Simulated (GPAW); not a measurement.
# LiFeP: which magnetic order is lowest

Wanted: the moments of LiFeP and the energy of each order that was tried.

Main program and level: GPAW 26.7.0; PBE; plane waves with GPAW's PAW setups, scalar-relativistic.

### Step 1. The starting structure

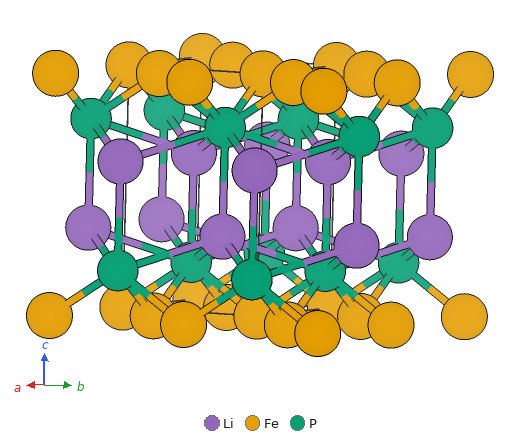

The cell as given, from a free direction (lithium purple, iron orange, phosphorus teal). 2×2×1 cells are drawn. Some periodic images of atoms are drawn too.

The cell comes from a database of computed structures and need not be the stable phase.

### Step 2. Order 1, typed as ferro ++

Parallel moments need no larger cell; this start tests for a ferromagnetic state only.

File order1.py:

```python
import json
import numpy as np
from ase import Atoms
from ase.parallel import paropen, parprint
from gpaw import GPAW

atoms = Atoms(['Li', 'Li', 'Fe', 'Fe', 'P', 'P'],
    cell=[[3.6669254, 0.0, 0.0],
         [0.0, 3.6669254, 0.0],
         [0.0, 0.0, 5.82930352]],
    scaled_positions=[[0.0, 0.5, 0.65453739],
         [0.5, 0.0, 0.34546261],
         [0.0, 0.0, 0.0],
         [0.5, 0.5, 0.0],
         [0.5, 0.0, 0.79578922],
         [0.0, 0.5, 0.20421078]],
    pbc=True,
    magmoms=[0.0, 0.0, 2.8, 2.8, 0.0, 0.0])
atoms.calc = GPAW(mode={'name': 'pw', 'ecut': 700},
    xc='PBE',
    kpts={'size': (8, 8, 8), 'gamma': True},
    occupations={'name': 'fermi-dirac', 'width': 0.05},
    convergence={'density': 1e-05, 'energy': 1e-05},
    maxiter=200,
    symmetry={'tolerance': 1e-4},
    txt='order1.txt')
e = atoms.get_potential_energy(force_consistent=True)
res = {'free_energy': e, 'energy_sigma0': atoms.get_potential_energy(), 'fermi_energy': atoms.calc.get_fermi_level()}
res['moments'] = atoms.get_magnetic_moments().tolist()
res['total'] = atoms.get_magnetic_moment()
parprint('site moments (muB):', np.round(res['moments'], 3))
parprint(f"total moment: {res['total']:.3f} muB")
parprint(f'free energy: {e:.6f} eV')
atoms.calc.write('order1.gpw')
with paropen('results.json', 'w') as f:
    json.dump(res, f)
```

Run with:

```console
OMP_NUM_THREADS=1 mpirun -n 8 gpaw python order1.py > order1.log
```

Output:

```text
site moments (muB): [-0. -0.  0. -0. -0. -0.]
total moment: 0.000 muB
free energy: -36.422779 eV

--- order1.txt ---
Input parameters:
  mode=PW(ecut=700),
  convergence={'density': 1e-05, 'energy': 1e-05},
  kpts=MonkhorstPack(size=(8, 8, 8), gamma=True),
  maxiter=200,
  occupations=Occupations(name='fermi-dirac', width=0.05),
  symmetry=Symmetry(tolerance=0.0001),
  xc=XC(name='PBE')

Diagonalizing LCAO Hamiltonian
Converting LCAO to pw mode
   .--------.
  /|        |
 * |        |
 |Li P      |
 | |        |
 | |        |
 | |        |
 |P.-Li-----.
 |/    Fe  /
 Fe-------*

Atoms  # Å, Bohr magnetons
|   | symbol |        x |        y |        z |    initial magnetic moments |
|---|--------|----------|----------|----------|-----------------------------|
| 0 |     Li | 0.000000 | 1.833463 | 3.815497 | ( 0.0000,  0.0000,  0.0000) |
| 1 |     Li | 1.833463 | 0.000000 | 2.013806 | ( 0.0000,  0.0000,  0.0000) |
| 2 |     Fe | 0.000000 | 0.000000 | 0.000000 | ( 0.0000,  0.0000,  2.8000) |
| 3 |     Fe | 1.833463 | 1.833463 | 0.000000 | ( 0.0000,  0.0000,  2.8000) |
| 4 |      P | 1.833463 | 0.000000 | 4.638897 | ( 0.0000,  0.0000,  0.0000) |
| 5 |      P | 0.000000 | 1.833463 | 1.190407 | ( 0.0000,  0.0000,  0.0000) |

Unit cell  # Å
| periodic |        x |        y |        z |  lengths |    angles |
|----------|----------|----------|----------|----------|-----------|
|      yes | 3.666925 | 0.000000 | 0.000000 | 3.666925 | 90.000000 |
|      yes | 0.000000 | 3.666925 | 0.000000 | 3.666925 | 90.000000 |
|      yes | 0.000000 | 0.000000 | 5.829304 | 5.829304 | 90.000000 |

Number of symmetries: 8

BZ-sampling:
  Number of BZ points: 512
  Number of IBZ points: 75

  Monkhorst-Pack size: [8, 8, 8]
  Monkhorst-Pack shift: [0.0625, 0.0625, 0.0625]

K-points  # in reciprocal-cell coordinates
|     |                                coordinates |     weight |
|-----|--------------------------------------------|------------|
|   0 | (  0.00000000,   0.00000000,   0.00000000) | 0.00195312 |
|   1 | (  0.00000000,   0.00000000,   0.12500000) | 0.00390625 |
|   2 | (  0.00000000,   0.00000000,   0.25000000) | 0.00390625 |
|   3 | (  0.00000000,   0.00000000,   0.37500000) | 0.00390625 |
|   4 | (  0.00000000,   0.00000000,   0.50000000) | 0.00195312 |
|   5 | (  0.12500000,   0.00000000,   0.00000000) | 0.00781250 |
|   6 | (  0.12500000,   0.00000000,   0.12500000) | 0.01562500 |
|   7 | (  0.12500000,   0.00000000,   0.25000000) | 0.01562500 |
|   8 | (  0.12500000,   0.00000000,   0.37500000) | 0.01562500 |
|   9 | (  0.12500000,   0.00000000,   0.50000000) | 0.00781250 |
| ... |                                            |            |
|  74 | (  0.50000000,   0.50000000,   0.50000000) | 0.00195312 |

Plane wave coefficients: 3320
Cutoff: 700.0 eV

Spin-components: 2 (collinear spins)
Bands:           25
Projectors:      28
Spin-degeneracy: 1
Datatype:        complex128

Parallelization:
  kpt:    8
  domain: 1
  band:   1

Density:
  Valence electrons: 28.0
  Components: 2
  Grid points: [24 24 36]
  Charge: 0.0  # |e|

Potential:
  Grid points: [24 24 36]

species:
  Li:
    name:    Lithium
    Z:       3.0
    valence: 1
    core:    2
    charge:  0.0  # [|e|]
    compensation charges:
      type: gauss
      rc: 0.33  # [Å]
      lmax: 2
    cutoffs:
      filter: 1.91  # [Å]
      core: 2.55  # [Å]
    projectors
    | kind |    occ | energy [eV] | rcut [Å] |
    |------|--------|-------------|----------|
    |   2s |  1.000 |      -2.874 |    1.058 |
    |   2p |  0.000 |      -1.090 |    1.058 |
    |    s |        |      24.337 |    1.058 |

    Using partial waves for Li as LCAO basis

  Fe:
    name:    Iron
    Z:       26.0
    valence: 8
    core:    18
    charge:  0.0  # [|e|]
    compensation charges:
      type: gauss
      rc: 0.33  # [Å]
      lmax: 2
    cutoffs:
      filter: 2.06  # [Å]
      core: 2.67  # [Å]
    projectors
    | kind |    occ | energy [eV] | rcut [Å] |
    |------|--------|-------------|----------|
    |   4s |  2.000 |      -5.291 |    1.164 |
    |   4p |  0.000 |      -1.326 |    1.058 |
    |   3d |  6.000 |      -7.505 |    1.058 |
    |    s |        |      21.920 |    1.164 |
    |    p |        |      25.885 |    1.058 |
    |    d |        |      19.706 |    1.058 |

    Using partial waves for Fe as LCAO basis

  P:
    name:    Phosphorus
    Z:       15.0
    valence: 5
    core:    10
    charge:  0.0  # [|e|]
    compensation charges:
      type: gauss
      rc: 0.30  # [Å]
      lmax: 2
    cutoffs:
      filter: 1.69  # [Å]
      core: 1.81  # [Å]
    projectors
    | kind |    occ | energy [eV] | rcut [Å] |
    |------|--------|-------------|----------|
    |   3s |  2.000 |     -13.968 |    0.953 |
    |   3p |  3.000 |      -5.506 |    0.953 |
    |    s |        |      13.244 |    0.953 |
    |    p |        |      21.705 |    0.953 |
    |    d |        |       0.000 |    0.953 |

    Using partial waves for P as LCAO basis

Reference energy: -88250.312158  # eV

eigensolver:
  PPCG
  Converge bands: occupied
  niter=2

density mixing:
  MSR1-Mixer
  Pratt-step length: 0.05
  Maximum mixing coefficient: 0.75
  Old densities: 10
  SVD Regularization: 0.005
  Good broyden scale: 1.0
  Trust region scale: 1.0
  Backstep threshold: 4.0
  History deletion threshold: 6.0
  Fourier metric: weight=20.0, sigma=0.015

occupation numbers:
  Fermi-Dirac:
    width: 0.0500  # eV

poisson solver:
  ecut: 5600.0  # eV

xc functional:
  name: PBE with 2 nearest neighbor stencil

convergence criteria:
- Maximum integral of absolute [dens]ity change: 1e-05 electrons / valence electron
- Maximum [total energy] change in last 3 cyles: 1e-05 eV / valence electron
- Maximum integral of absolute [eigenst]ate change: 4e-08 eV^2 / valence electron
maximum number of iterations: 200

SCF iterations
|iter     |      energy | eigst |  dens |  magmom |
|---------|-------------|-------|-------|---------|
|iter:   1|       0s |  -35.367667 | +0.69 |       |  +5.6229|
|iter:   2|       3s |  -35.248956 | -1.05 | -0.72 |  +5.4710|
|iter:   3|       5s |  -35.878944 | -1.31 | -0.78 |  +4.0980|
|iter:   4|       8s |  -36.082771 | -1.40 | -0.82 |  +2.3867|
|iter:   5|      11s |  -36.306337 | -1.54 | -1.13 |  +0.3601|
|iter:   6|      13s |  -36.335221 | -2.65 | -1.33 |  +1.0728|
|iter:   7|      16s |  -36.414759 | -2.55 | -1.57 |  +0.9343|
|iter:   8|      19s |  -36.377908 | -2.63 | -1.44 |  +0.7671|
|iter:   9|      21s |  -36.402423 | -2.99 | -1.76 |  +0.4715|
|iter:  10|      24s |  -36.406412 | -2.96 | -1.77 |  +0.2930|
|iter:  11|      27s |  -36.408916 | -3.47 | -2.32 |  +0.1892|
|iter:  12|      29s |  -36.409526 | -4.02 | -2.72 |  +0.1072|
|iter:  13|      32s |  -36.409730 | -4.49 | -3.01 |  +0.0596|
|iter:  14|      35s |  -36.409772c| -5.31 | -3.28 |  +0.0349|
|iter:  15|      38s |  -36.409790c| -5.53 | -3.59 |  +0.0169|
|iter:  16|      40s |  -36.409798c| -5.36 | -3.90 |  -0.0056|
|iter:  17|      43s |  -36.409800c| -6.39 | -4.06 |  -0.0006|
|iter:  18|      46s |  -36.409800c| -7.52c| -4.45 |  -0.0019|
|iter:  19|      48s |  -36.409799c| -7.52c| -4.70 |  -0.0000|
|iter:  20|      50s |  -36.409799c| -8.15c| -5.13c|  +0.0003|

Converged in 20 steps
Energy contributions relative to reference atoms: (reference = -88250.312158)

Energy contributions:
  Kinetic:          41.780123
  Coulomb:         -35.495269
  Zero:              0.167258
  External:          0.000000
  Xc:              -42.848932
  Entropy:          -0.025959
  Spinorbit:         0.000000
  ----------------------------
  Free energy:     -36.422779
  Extrapolated:    -36.409799

dipole moment: (-20.930390, -20.930390, -28.422058)  # |e|*Ang

Total magnetic moment: (0.000000, 0.000000, 0.000346)

Local magnetic moments
|        x |        y |         z |
|----------|----------|-----------|
| 0.000000 | 0.000000 | -0.000001 |  # Li   0
| 0.000000 | 0.000000 | -0.000001 |  # Li   1
| 0.000000 | 0.000000 |  0.000405 |  # Fe   2
| 0.000000 | 0.000000 | -0.000039 |  # Fe   3
| 0.000000 | 0.000000 | -0.000010 |  # P    4
| 0.000000 | 0.000000 | -0.000010 |  # P    5

Fermi level: 6.749
Eigenvalues  # (at kpt = [0.000, 0.000, 0.000])
| band index |      eig [eV] | occ [0-1] |      eig [eV] | occ [0-1] |
|------------|---------------|-----------|---------------|-----------|
|          0 |        -5.836 |     1.000 |        -5.836 |     1.000 |
|        ... |               |           |               |           |
|          3 |         1.972 |     1.000 |         1.972 |     1.000 |
|          4 |         2.846 |     1.000 |         2.846 |     1.000 |
|          5 |         2.846 |     1.000 |         2.846 |     1.000 |
|          6 |         3.843 |     1.000 |         3.843 |     1.000 |
|          7 |         3.855 |     1.000 |         3.855 |     1.000 |
|          8 |         3.855 |     1.000 |         3.855 |     1.000 |
|          9 |         5.965 |     1.000 |         5.965 |     1.000 |
|         10 |         6.046 |     1.000 |         6.046 |     1.000 |
|         11 |         6.839 |     0.144 |         6.839 |     0.143 |
|         12 |         6.936 |     0.023 |         6.936 |     0.023 |
|         13 |         6.936 |     0.023 |         6.936 |     0.023 |
|         14 |         7.786 |     0.000 |         7.786 |     0.000 |
|         15 |         9.058 |     0.000 |         9.058 |     0.000 |
|         16 |        10.352 |     0.000 |        10.352 |     0.000 |
|         17 |        10.352 |     0.000 |        10.352 |     0.000 |
|         18 |        10.891 |     0.000 |        10.891 |     0.000 |
|        ... |               |           |               |           |
|         24 |        14.494 |     0.000 |        14.494 |     0.000 |

No gap
No difference between direct/indirect transitions
```

Wall time 57 s (8 MPI ranks of Arm Neoverse V1, shared host); peak memory 1.9 GiB.

Spin moment in the augmentation sphere by atom:

| atom | spin moment in the augmentation sphere (μB) |
| --- | --- |
| Li1 | 0.0000 |
| Li2 | 0.0000 |
| Fe3 | 0.0004 |
| Fe4 | 0.0000 |
| P5 | 0.0000 |
| P6 | 0.0000 |

Read from the output:

```yaml
final_state: non-magnetic
```

After 20 cycles the seed has died away: no moment is left.

(Continued in part 2 of 2.)

[Logs and program files are shortened in this print: banners, set-up blocks, solver, clock and traceback lines can be left out without a mark of their own.]

[Logs are printed without paths, hosts, clocks, repeated set-up lines and the standing remarks that a program may print on its own settings, such as how far it seeks lower states.]

[Hosts, paths, dates, database ids (printed as entryN), source tags and the programs' standing remarks are cut or masked in the printed files.]

[Where a cell is said to come from a database of computed structures, the database is the Materials Project.]
